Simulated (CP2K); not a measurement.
# r2SCAN/def2-SVP run of C3H3NO (oxazole)

What is the energy change on altering one bond length of C3H3NO (oxazole) at r2SCAN/def2-SVP? 

The calculation is run with CP2K 2026.2.

1 further run of the same task is left out (it didn't finish).

**Measured values to compare with.**

NIST CCCBDB quotes, for the gas: dipole moment 1.5 D.

The results are compared with them further down.

### Step 1. The system as given

C3H3NO: 8 atoms, total charge 0, spin state singlet. SMILES: `c1cocn1`. Geometry: relaxed at PBE0-D4/def2-TZVP.

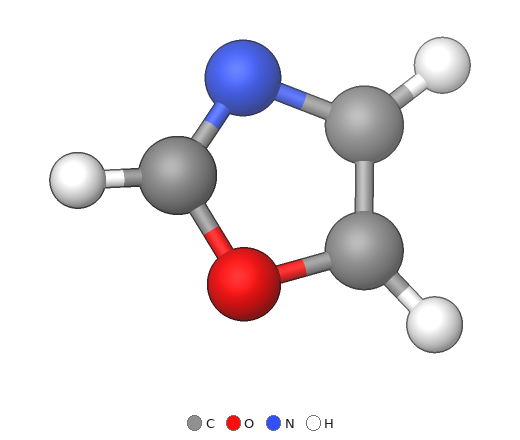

The structure, seen from a chosen angle (carbon grey, oxygen red, nitrogen blue, hydrogen white).

### Step 2. The energy at r2SCAN/def2-SVP

File run.inp:

```
&GLOBAL
   PROJECT run
   RUN_TYPE ENERGY
   PRINT_LEVEL MEDIUM
&END GLOBAL

&FORCE_EVAL
   METHOD Quickstep
   &DFT
      BASIS_SET_FILE_NAME ./def2_svp.basis
      POTENTIAL_FILE_NAME POTENTIAL
      &QS
         METHOD GAPW
         EPS_DEFAULT 1.0E-10
      &END QS
      &MGRID
         CUTOFF 280
         REL_CUTOFF 50
         NGRIDS 4
      &END MGRID
      &POISSON
         PERIODIC NONE
         POISSON_SOLVER MULTIPOLE
      &END POISSON
      &SCF
         SCF_GUESS ATOMIC
         EPS_SCF 1.0E-07
         MAX_SCF 80
         ADDED_MOS 10
         &DIAGONALIZATION
            ALGORITHM STANDARD
         &END DIAGONALIZATION
         &MIXING
            METHOD PULAY_MIXING
            ALPHA 0.2
            NBUFFER 8
         &END MIXING
      &END SCF
      &XC
         &XC_FUNCTIONAL
            &MGGA_X_R2SCAN
            &END MGGA_X_R2SCAN
            &MGGA_C_R2SCAN
            &END MGGA_C_R2SCAN
         &END XC_FUNCTIONAL
      &END XC
      &PRINT
         &MOMENTS
            PERIODIC F
            REFERENCE COM
            MAX_MOMENT 1
         &END MOMENTS
         &MO ON
            ENERGIES T
            OCCUPATION_NUMBERS T
            NDIGITS 6
            &EACH
               QS_SCF 0
            &END EACH
            ADD_LAST NUMERIC
         &END MO
         &LOWDIN ON
         &END LOWDIN
         &HIRSHFELD OFF
         &END HIRSHFELD
         &MO_MOLDEN ON
            NDIGITS 8
         &END MO_MOLDEN
      &END PRINT
   &END DFT
   &SUBSYS
      &CELL
         ABC 10.4 10.7 8.5
         PERIODIC NONE
      &END CELL
      &COORD
         C     -0.061900     0.929600     0.395600
         C      1.003400     0.196300     0.014100
         O      0.543600    -0.991000    -0.459600
         C     -0.792200    -0.904500    -0.335200
         N     -1.214100     0.202900     0.162800
         H     -0.086300     1.920900     0.818200
         H      2.069100     0.345200     0.007300
         H     -1.369200    -1.756600    -0.659100
      &END COORD
      &TOPOLOGY
         &CENTER_COORDINATES
         &END CENTER_COORDINATES
      &END TOPOLOGY
      &KIND C
         BASIS_SET def2-SVP
         POTENTIAL ALL
         LEBEDEV_GRID 194
         RADIAL_GRID 100
      &END KIND
      &KIND O
         BASIS_SET def2-SVP
         POTENTIAL ALL
         LEBEDEV_GRID 194
         RADIAL_GRID 100
      &END KIND
      &KIND N
         BASIS_SET def2-SVP
         POTENTIAL ALL
         LEBEDEV_GRID 194
         RADIAL_GRID 100
      &END KIND
      &KIND H
         BASIS_SET def2-SVP
         POTENTIAL ALL
         LEBEDEV_GRID 194
         RADIAL_GRID 100
      &END KIND
   &END SUBSYS
&END FORCE_EVAL
```

Launch:

```
OMP_NUM_THREADS=1 cp2k.psmp -i run.inp > run.out 2>&1
```

The program printed (excerpt; [...] marks lines left out):

```text
CP2K| version string:                                       CP2K version 2026.2
[...]
 GLOBAL| Method name                                                        CP2K
[...]
 GLOBAL| Run type                                                         ENERGY
[...]
 DFT| Spin restricted Kohn-Sham (RKS) calculation                            RKS
 DFT| Multiplicity                                                             1
[...]
 DFT| Charge                                                                   0
[...]
 FUNCTIONAL| MGGA_X_R2SCAN:
[...]
 FUNCTIONAL| MGGA_C_R2SCAN:
[...]
 QS| Method:                                                                GAPW
[...]
 QS| Density cutoff [a.u.]:                                                140.0
[...]
 QS| Relative density cutoff [a.u.]:                                        25.0
[...]
                             - Atoms:                                          8
[...]
                             - Spherical basis functions:                     85
[...]
 Number of electrons:                                                         36
[...]
     1 NoMix/Diag. 0.20E+00    1.1     0.44382319      -246.9531610114 -2.47E+02
[...]
    26 Pulay/Diag. 0.20E+00    1.2     0.00000003      -245.7531420938  1.59E-08
  *** SCF run converged in    26 steps ***
[...]
  Overlap energy of the core charge distribution:               0.00000867163271
  Self energy of the core charge distribution:               -212.27935870481494
  Core Hamiltonian energy:                                    -34.01702472245103
  Hartree energy:                                              74.73173341116157
  Exchange-correlation energy:                                -13.18323905429062
[...]
                     Mulliken Population Analysis
 #  Atom  Element  Kind  Atomic population                           Net charge
       1     C        1          6.000745                             -0.000745
       2     C        1          5.900769                              0.099231
       3     O        2          8.221605                             -0.221605
       4     C        1          5.824127                              0.175873
       5     N        3          7.198310                             -0.198310
       6     H        4          0.959633                              0.040367
       7     H        4          0.948730                              0.051270
       8     H        4          0.946079                              0.053921
 # Total charge                             36.000000                  0.000000
[...]
  Dipole moment [Debye]
    X=  0.1534098E+01 Y= -0.2155253E+00 Z= -0.1950763E+00  Total=      1.5613977
 ENERGY| Total FORCE_EVAL ( QS ) energy [hartree]           -245.753142093798630
[...]
```

Wall time 32 s (1 thread of Arm Neoverse V2, shared host); peak memory 0.85 GiB.

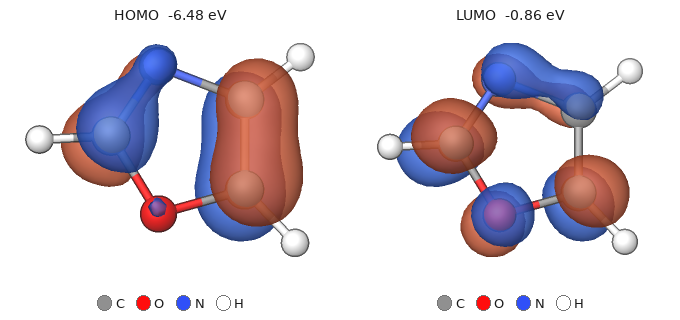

Frontier orbitals of this run, surfaces at ±0.2 Å^-3/2.

### Step 3. The distorted shape, same level

File molecule.xyz:

```xyz
8

C     -0.042380     0.136573     0.057526
C      1.022920    -0.596727    -0.323974
O      0.563120    -1.784027    -0.797674
C     -0.772680    -1.697527    -0.673274
N     -1.194580    -0.590127    -0.175274
H     -0.086300     1.920900     0.818200
H      2.088620    -0.447827    -0.330774
H     -1.349680    -2.549627    -0.997174
```

File molecule.inp:

```
&GLOBAL
  PROJECT_NAME molecule
  RUN_TYPE ENERGY
  PRINT_LEVEL MEDIUM
&END GLOBAL
&FORCE_EVAL
  METHOD QS
  &DFT
    BASIS_SET_FILE_NAME ./def2_svp.basis
    POTENTIAL_FILE_NAME POTENTIAL
    CHARGE 0
    MULTIPLICITY 1
    &QS
      METHOD GAPW
      EPS_DEFAULT 1.0E-10
    &END QS
    # plane-wave cutoff in Ry
    &MGRID
      CUTOFF 280
      REL_CUTOFF 50
      NGRIDS 4
    &END MGRID
    &POISSON
      PERIODIC NONE
      POISSON_SOLVER MULTIPOLE
    &END POISSON
    &SCF
      SCF_GUESS ATOMIC
      EPS_SCF 1.0E-07
      MAX_SCF 150
      ADDED_MOS 10
      &DIAGONALIZATION
        ALGORITHM STANDARD
      &END DIAGONALIZATION
      &MIXING
        METHOD DIRECT_P_MIXING
        ALPHA 0.4
      &END MIXING
    &END SCF
    # exchange and correlation
    &XC
      &XC_FUNCTIONAL
        &MGGA_X_R2SCAN
        &END MGGA_X_R2SCAN
        &MGGA_C_R2SCAN
        &END MGGA_C_R2SCAN
      &END XC_FUNCTIONAL
    &END XC
    # extra output
    &PRINT
      &MOMENTS
        PERIODIC F
        REFERENCE COM
        MAX_MOMENT 1
      &END MOMENTS
      &MO ON
        ENERGIES T
        OCCUPATION_NUMBERS T
        NDIGITS 6
        &EACH
          QS_SCF 0
        &END EACH
        ADD_LAST NUMERIC
      &END MO
      &LOWDIN ON
      &END LOWDIN
      &HIRSHFELD OFF
      &END HIRSHFELD
      &MO_MOLDEN ON
        NDIGITS 8
      &END MO_MOLDEN
    &END PRINT
  &END DFT
  # atoms, cell and kinds
  &SUBSYS
    # box in angstrom
    &CELL
      ABC [angstrom] 10.4 11.5 8.8
      PERIODIC NONE
    &END CELL
    &TOPOLOGY
      COORD_FILE_NAME molecule.xyz
      COORD_FILE_FORMAT XYZ
      &CENTER_COORDINATES
      &END CENTER_COORDINATES
    &END TOPOLOGY
    &KIND C
      BASIS_SET def2-SVP
      POTENTIAL ALL
      LEBEDEV_GRID 194
      RADIAL_GRID 100
    &END KIND
    &KIND O
      BASIS_SET def2-SVP
      POTENTIAL ALL
      LEBEDEV_GRID 194
      RADIAL_GRID 100
    &END KIND
    &KIND N
      BASIS_SET def2-SVP
      POTENTIAL ALL
      LEBEDEV_GRID 194
      RADIAL_GRID 100
    &END KIND
    &KIND H
      BASIS_SET def2-SVP
      POTENTIAL ALL
      LEBEDEV_GRID 194
      RADIAL_GRID 100
    &END KIND
  &END SUBSYS
&END FORCE_EVAL
```

Launch:

```
OMP_NUM_THREADS=1 cp2k.psmp molecule.inp > molecule.out
```

The program printed (excerpt; [...] marks lines left out):

```text
CP2K| version string:                                       CP2K version 2026.2
[...]
 GLOBAL| Method name                                                        CP2K
[...]
 GLOBAL| Run type                                                         ENERGY
[...]
 DFT| Spin restricted Kohn-Sham (RKS) calculation                            RKS
 DFT| Multiplicity                                                             1
[...]
 DFT| Charge                                                                   0
[...]
 FUNCTIONAL| MGGA_X_R2SCAN:
[...]
 FUNCTIONAL| MGGA_C_R2SCAN:
[...]
 QS| Method:                                                                GAPW
[...]
 QS| Density cutoff [a.u.]:                                                140.0
[...]
 QS| Relative density cutoff [a.u.]:                                        25.0
[...]
                             - Atoms:                                          8
[...]
                             - Spherical basis functions:                     85
[...]
 Number of electrons:                                                         36
[...]
     1 P_Mix/Diag. 0.40E+00    1.1     0.43911221      -246.7624940061 -2.47E+02
[...]
    24 DIIS/Diag.  0.14E-06    1.2     0.00000009      -245.6192025246 -6.25E-13
  *** SCF run converged in    24 steps ***
[...]
  Overlap energy of the core charge distribution:               0.00000747341616
  Self energy of the core charge distribution:               -212.27935870481494
  Core Hamiltonian energy:                                    -34.39872210982181
  Hartree energy:                                              75.08495218680081
  Exchange-correlation energy:                                -12.99873233381302
[...]
  Dipole moment [Debye]
    X=  0.1379563E+01 Y= -0.7820738E+00 Z= -0.4295322E+00  Total=      1.6429641
 ENERGY| Total FORCE_EVAL ( QS ) energy [hartree]           -245.619202524555988
[...]
```

It took 31 s on 1 thread of Arm Neoverse V2, shared host; peak memory 0.61 GiB.

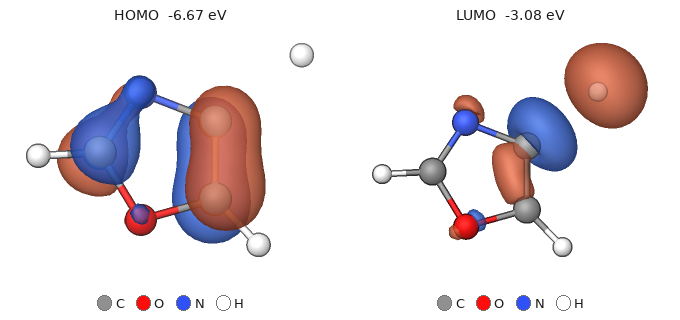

Frontier orbitals of this run, surfaces at ±0.2 Å^-3/2.

### Step 4. Results

At r2SCAN/def2-SVP:

```
                                                         quantity          value
                                        first shape: total energy  -245.75314 Eh
                                       first shape: dipole moment         1.56 D
                                         first shape: HOMO energy       -6.48 eV
                                         first shape: LUMO energy       -0.86 eV
                                       first shape: HOMO–LUMO gap        5.62 eV
                                    distorted shape: total energy  -245.61920 Eh
                                   distorted shape: dipole moment         1.64 D
                                     distorted shape: HOMO energy       -6.67 eV
                                     distorted shape: LUMO energy       -3.08 eV
                                   distorted shape: HOMO–LUMO gap        3.59 eV
energy change with the C1–H6 bond stretched from 1.078 to 1.940 Å       3.645 eV
```

**Reading.** One bond (distorted shape) is far stretched, which a spin-restricted single reference describes badly; a broken-symmetry solution may lie lower. With the C1–H6 bond stretched from 1.078 to 1.940 Å the energy rises by 3.64 eV (352 kJ/mol). The first shape isn't relaxed at this level, so the change isn't measured from a minimum. A restricted reference can't describe the breaking bond well at this length. The measured dipole moment is 1.50 D (NIST CCCBDB); the computed value is 0.06 D (4 %) too high.
